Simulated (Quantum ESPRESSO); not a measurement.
# Energy of MnPd against its magnetic moment

MnPd (space group P4/mmm, No. 123); a = 2.877 Å and c = 3.585 Å. The total spin moment was held at a series of values (the cell holds 2 atoms), computed with PBE in Quantum ESPRESSO (a plane-wave cutoff of 544 eV and 10 × 10 × 10 k-points). The second plot shows the slope dE/dM, which is the magnetic field needed to hold each moment. Energies count from the state without a moment.

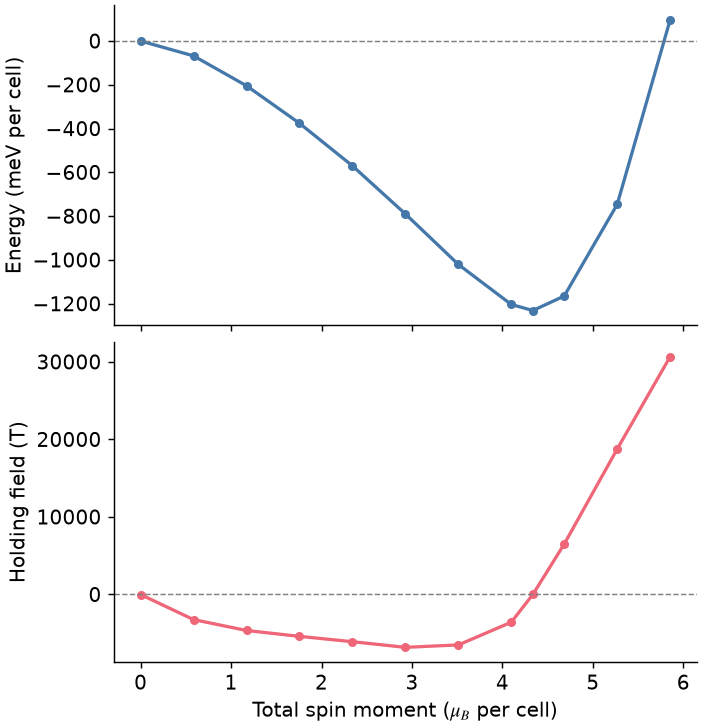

The curve falls from the start: without spin the crystal is unstable towards a moment, as by Stoner's criterion. A run with a free moment settles at 4.34 μB per cell, where the slope vanishes. The lowest point of the curve is 1230 meV below the state without spin. Holding 5.85 μB would take about 31000 T, far more than any laboratory magnet gives. Only uniform moments are compared here, while the real crystal is an antiferromagnet below about 780 K (arXiv:2003.11569).

Measured cost of this study's runs, whether or not they are used above (Quantum ESPRESSO's pw.x, SCF, PBE, spin-polarised, MnPd, 2 atoms, k-mesh 10×10×10, cutoff 544.2 eV): 12 runs, 72 s to 1.8 min each, on 2 MPI ranks of Arm Neoverse N1, shared host.

[This study's Quantum ESPRESSO runs used version 7.5.]
